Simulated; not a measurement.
# Al: thermal expansion from first principles

Aluminum (Al), cubic, space group Fm3̄m (No. 225); a = 3.982 Å. Computed with LDA phonons from the program in the quasi-harmonic approximation.

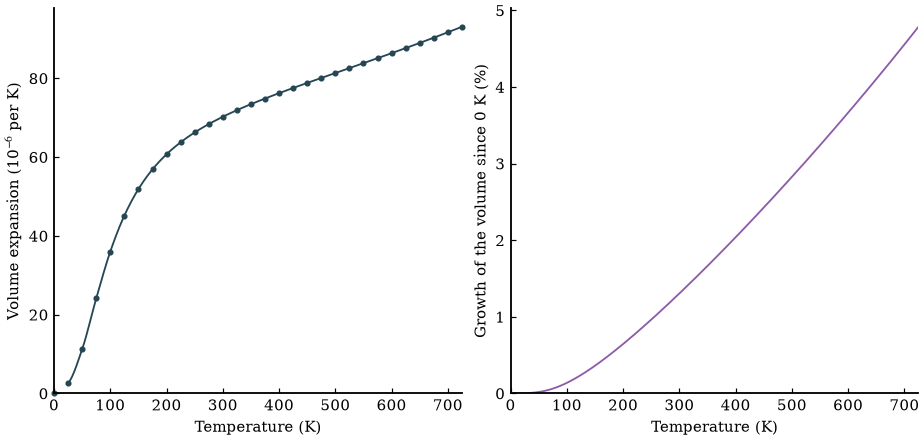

At 300 K the volume grows by 70.2 × 10⁻⁶ per kelvin, which is 23.4 × 10⁻⁶ for a length. From 0 to 725 K the volume grows by 4.79 % in all. These are quasi-harmonic values: phonons at several volumes, no other anharmonic effects.

Run time: 27 s on 8 threads of Arm Neoverse V1, shared host (DFPT phonons, LDA, Al, 1 atom, k-mesh 20×20×20, cutoff 420 eV, q-mesh 4×4×4).
